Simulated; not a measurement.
# S: what a guessed cell relaxes into, part 2 of 2

Where does this trial cell of S go when cell and atoms are let free?

DFT PBE+D3(BJ), scalar-relativistic, plane waves, PAW. The steps go on from the part before.

**4. Relaxation on the finer mesh**

The end of the coarse run is the new start.

Input file input.yaml:

```yaml
crystal:
  lattice:
    - [2.3641734249, 0.0, 0.0]
    - [0.0, 2.3462456023, 0.0]
    - [0.0, 0.0, 30.73]
  atoms:
    - { symbol: S, position: [0.5, 0.5, 0.2371858195] }
    - { symbol: S, position: [0.0, 0.5, 0.3485610077] }
  periodic: [true, true, false]
basis:
  ecutwfc: 420
kpoints:
  mp_grid: { grid: [24, 24, 1] }
hamiltonian:
  xc: pbe
  dispersion: d3bj
scf:
  occupations: { method: gaussian, width: 0.1 }
output:
  forces: true
  stress: true
  eigenvalues: true
  write_density: true
  write_potential: true
  elf: true
  volumetric_format: npy
relax:
  adjacent_minimum: "off"
  f_tol: 0.01
  max_steps: 80
  cell: { stress_2d_tol: 0.02 }
```

The run is started by

```sh
> dft run input.yaml --threads 1 --pin off --max-ram 2048MiB --backend cpu --events-out ev --progress --plain --runs-dir out
```

The log of the run (excerpt; [...] marks lines left out):

```text
Warning: RAYON_NUM_THREADS=1 ignored (pool sized by the plan → 1); use --threads N
[...]
Pseudopotentials: kind: paw
Pseudopotential: S, paw, valence charge 6, recommended cutoff 420 eV (normal), S.paw
Functional definition: PBE
[...]
Crystal: 2 atoms, lattice volume = 170.457 Å³
Basis set: ecut = 420 eV, 3283 PW (Γ), exchange–correlation on 32×32×432 points (8 copies of the dense FFT grid, shifted against one another)
Bands: 10, of which v1, the nominal top of the filled ones, is band 6 counted from 1 (5 counted from 0)
Symmetry: 8 space group operations
Space group: Pmma (ITA 51), of the structure as read, at distance tolerance 5.5e-5 Å
k-points: 169 of 576
[...]
SCF iter   1: F=—  HF=-1803.593251 eV  |F-HF|=—  |Δ(HF+E_count)|=         —  Δρ=1.86e-3  dr2=5.52e-3  ethr=1.77e-3  ⟨swp⟩=11.1  Hψ=18863  notcnv=0
[...]
  atom   2  S      0.00000000     0.00000000    -0.00042264
[...]
--- 2D stress c σ (N/m, compression-positive) ---
        0.008019       0.000000       0.000000
        0.000000      -0.007707       0.000000
        0.000000       0.000000       0.000000
  P = ½ c Tr σ = 0.0002 N/m
--- Band table (eV; the first three rows and the last of 169) ---
  k-point 0: bands = ["-22.4509", "-22.2916", "-11.1006", "-9.8969", "-1.4897 (-1.4897°)", "-1.1760 (-1.1760°)", "-1.1110 (-1.1110°)", "-0.6452", "-0.6223", "-0.5839"]
[...]
  ° read free of the cell's end (the report's vacuum.weakly_bound_levels)
--- Relaxed structure (6 steps of the walk, 5 accepted, 1 SCFs on fresh bases) ---
  F+E_penalty+E_count = -1803.59815012 eV   max|allowed force component| = 4.226e-4 eV/Å   (the final SCF, on the basis selected at the relaxed cell)
  cell:  # Å, volume = 169.8557 Å³
    - [2.3668699733676637, 0.0, 0.0]
    - [0.0, 2.3353027703775804, 0.0]
    - [0.0, 0.0, 30.73]
  atoms:
    - { symbol: S, position: [0.49999999999999994, 0.5, 0.23540692452788856] }
    - { symbol: S, position: [0.0, 0.5, 0.35033990267211135] }
```

Wall time 2.9 min (1 thread of Arm Neoverse V2, shared host); peak memory 0.6 GiB.

Relaxation path:

| step | energy from step 1 (eV/cell) | largest force component (eV/Å) | area (Å²) |
| --- | --- | --- | --- |
| 1 | 0.0000 | 0.0416 | 5.547 |
| 2 | 0.0053 | 0.0478 | 5.537 |
| 3 | -0.0019 | 0.0163 | 5.535 |
| 4 | -0.0023 | 0.0096 | 5.513 |
| 5 | -0.0026 | 0.0022 | 5.529 |
| 6 | -0.0026 | 0.0004 | 5.527 |
| 7 | -0.0026 | 0.0004 | 5.527 |

Step 1 is the start. The plane-wave basis is chosen anew at step 7, where the geometry repeats and the energy can jump. Not accepted: step 2.

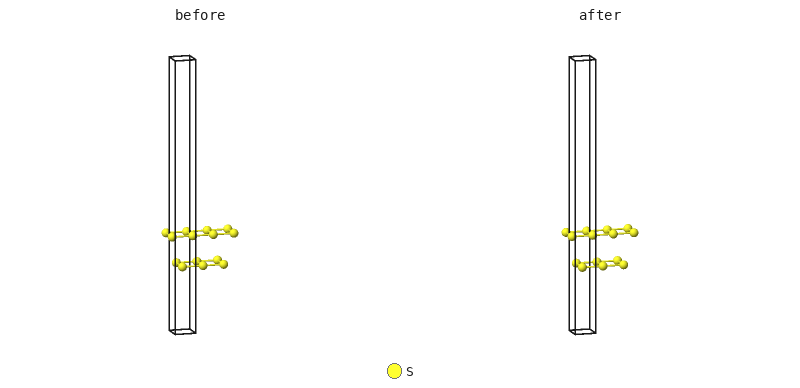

The sheet before (left) and after (right) the relaxation, at one scale.

```csv
,before,after
a (Å),2.364,2.367
b (Å),2.346,2.335
γ (°),90.0,90.0
area (Å²/atom),2.77,2.76
thickness between outermost nuclei (Å),3.42,3.53
shortest distance (Å),2.346,2.335
layer group,pmma (No. 41),pmma (No. 41)
```

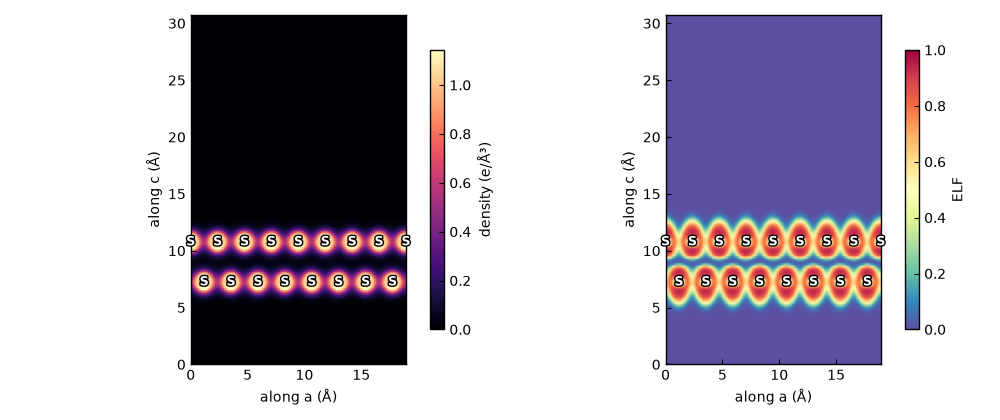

Density (left) and ELF (right) in a lattice plane of the grid's cell (edges 2.37 and 30.73 Å, at 0.500 of the third edge), which holds S. Only atoms in the plane are labelled. Both are smooth fields of the valence electrons: close to the nuclei they are not physical.

Outside the cores ELF peaks at 0.94 beside S, off the lines to its neighbours, 0.8 Å from S.

**5. Changing settings: scf.algorithm density_mixing, mixing.algorithm broyden, mixing.beta 0.2, mixing.ndim 4**

Input file input.yaml:

```yaml
crystal:
  lattice:
    - [2.3668699734, 0.0, 0.0]
    - [0.0, 2.3353027704, 0.0]
    - [0.0, 0.0, 30.73]
  atoms:
    - { symbol: S, position: [0.5, 0.5, 0.2354069245] }
    - { symbol: S, position: [0.0, 0.5, 0.3503399027] }
  periodic: [true, true, false]
basis:
  ecutwfc: 420
kpoints:
  mp_grid: { grid: [24, 24, 1] }
hamiltonian:
  xc: pbe
  dispersion: d3bj
scf:
  occupations: { method: gaussian, width: 0.1 }
  algorithm: density_mixing
  mixing: { algorithm: broyden, beta: 0.2, ndim: 4 }
output:
  forces: true
  eigenvalues: true
  stress: true
```

The run is started by

```sh
> dft run input.yaml --threads 1 --pin off --max-ram 2048MiB --backend cpu --events-out ev --progress --plain --runs-dir out
```

The log of the run (excerpt; [...] marks lines left out):

```text
Warning: RAYON_NUM_THREADS=1 ignored (pool sized by the plan → 1); use --threads N
[...]
Pseudopotentials: kind: paw
Pseudopotential: S, paw, valence charge 6, recommended cutoff 420 eV (normal), S.paw
Functional definition: PBE
[...]
Crystal: 2 atoms, lattice volume = 169.856 Å³
Basis set: ecut = 420 eV, 3279 PW (Γ), exchange–correlation on 32×32×432 points (8 copies of the dense FFT grid, shifted against one another)
Bands: 10, of which v1, the nominal top of the filled ones, is band 6 counted from 1 (5 counted from 0)
Symmetry: 8 space group operations
Space group: Pmma (ITA 51), of the structure as read, at distance tolerance 5.5e-5 Å
k-points: 169 of 576
[...]
SCF iter   1: F=—  HF=-1803.595800 eV  |F-HF|=—  |Δ(HF+E_count)|=         —  Δρ=1.96e-3  dr2=5.70e-3  ethr=1.77e-3  ⟨swp⟩=11.0  Hψ=18874  notcnv=0
[...]
SCF converged after 9 iterations
Stability not checked: this state was not tested for a lower state beside it, because the mixer in use, unlike msr1, does not test its closes by its own steps (another_mixer; see scf.mixing.algorithm and scf.lower_state_search)
Free energy (F): -1803.598150 eV
[...]
E sigma→0 (E₀):  -1803.595327 eV
Entropy (-TS):   -0.005646 eV (-2.823 meV/atom)
Fermi energy:    -5.528273 eV
[...]
--- Forces (eV/Å), atoms counted from 1 ---
  atom   1  S     -0.00000000     0.00000000     0.00043781
  atom   2  S      0.00000000    -0.00000000    -0.00043781
[...]
--- 2D stress c σ (N/m, compression-positive) ---
        0.008435       0.000000       0.000000
        0.000000      -0.008159       0.000000
        0.000000       0.000000       0.000000
  P = ½ c Tr σ = 0.0001 N/m
--- Band table (eV; the first three rows and the last of 169) ---
  k-point 0: bands = ["-22.4507", "-22.2914", "-11.1003", "-9.8967", "-1.4895 (-1.4895°)", "-1.1758 (-1.1758°)", "-1.1108 (-1.1108°)", "-0.6450", "-0.6221", "-0.5837"]
[...]
  ° read free of the cell's end (the report's vacuum.weakly_bound_levels)
```

It took 21 s on 1 thread of Arm Neoverse V2, shared host; peak memory 0.54 GiB.

| run | ending | energy change | gap (eV) | force (eV/Å) | cycles | time |
| --- | --- | --- | --- | --- | --- | --- |
| step 4 | converged | 0 | 0.00 | 0.00 | - | 2.9 min |
| variant | converged | 0.0 meV/atom | 0.00 | 0.00 | 9 | 21 s |

Same state: the changed solver and mixing leaves the energy within 0.5 meV/atom.

**6. What came out**

The summary covers parts 1 to 2.

| quantity | value |
| --- | --- |
| symmetry at the end (tolerance 0.05 Å) | layer group pmma (No. 41) |
| relaxed cell | a = 2.367 Å, b = 2.335 Å, γ = 90.0° |
| area | 2.76 Å²/atom |
| thickness between outermost nuclei | 3.53 Å |
| energy over the standard state | +0.46 eV/atom |
| gap on the mesh | none (metal) |

What this shows: The layer group pmma (No. 41) is kept, at nearly the size of the first guess. It lies above the element's standard state, so it is metastable at best. No finished test with a distortion of lower symmetry is shown, so the end may be a saddle point. Spin polarisation is off in the runs that give these values; a magnetic solution could lie lower.
